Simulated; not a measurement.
# ⁷Li MAS spectrum of paramagnetic Li₂NiF₄ at two spinning rates

Li₂NiF₄, orthorhombic, space group Imma (No. 74). Each Ni ion has spin 1; the little of its spin density that sits at the other nuclei shifts their NMR lines. That density was computed with PBEsol (U = 5 eV on Ni), relaxed atoms and all moments parallel, and scaled down to the polarisation that a field gives above the ordering temperature, as S(S + 1)/(T − θ), with θ set to zero, which leaves the size of the shifts rough. The spread of the sidebands comes from the dipole fields of the ions. The spectra are drawn for 4.7 T (77.8 MHz) and 320 K, with lines of a set width; real ones are often much broader and then run together.

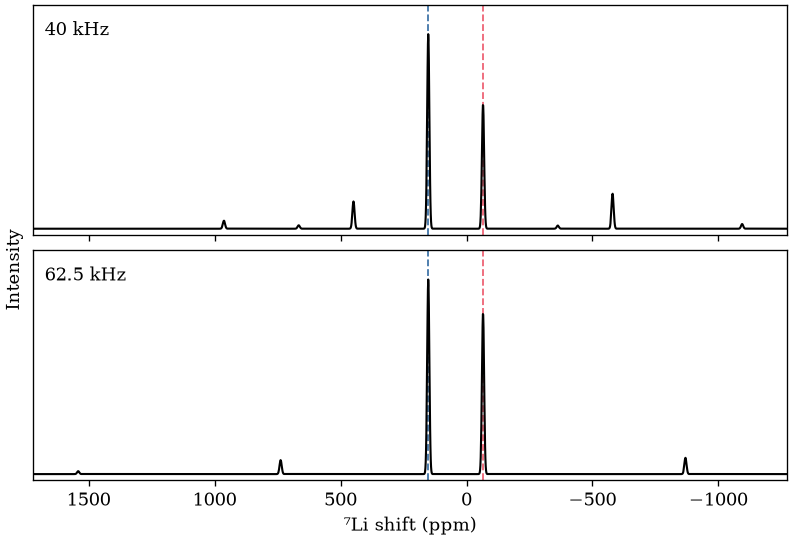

The isotropic lines stand at 152 ppm (Li(1)) and −66 ppm (Li(2)) (dashed) in both spectra. All others are sidebands, 514 ppm apart at 40 kHz and 804 ppm at 62.5 kHz, so they move when the rate changes and give themselves away. Faster spinning also leaves fewer of them. Orbital shifts and those from an anisotropic g aren't included. Quadrupolar couplings are left out too. Whether Li₂NiF₄ takes this structure at room conditions isn't tested here.

Measured cost: 16 s on 4 threads of Arm Neoverse V2, shared host (SCF and fields at the nuclei, PBEsol+U, spin-polarised, Li2NiF4, 14 atoms, k-mesh 5×5×5, cutoff 420 eV).
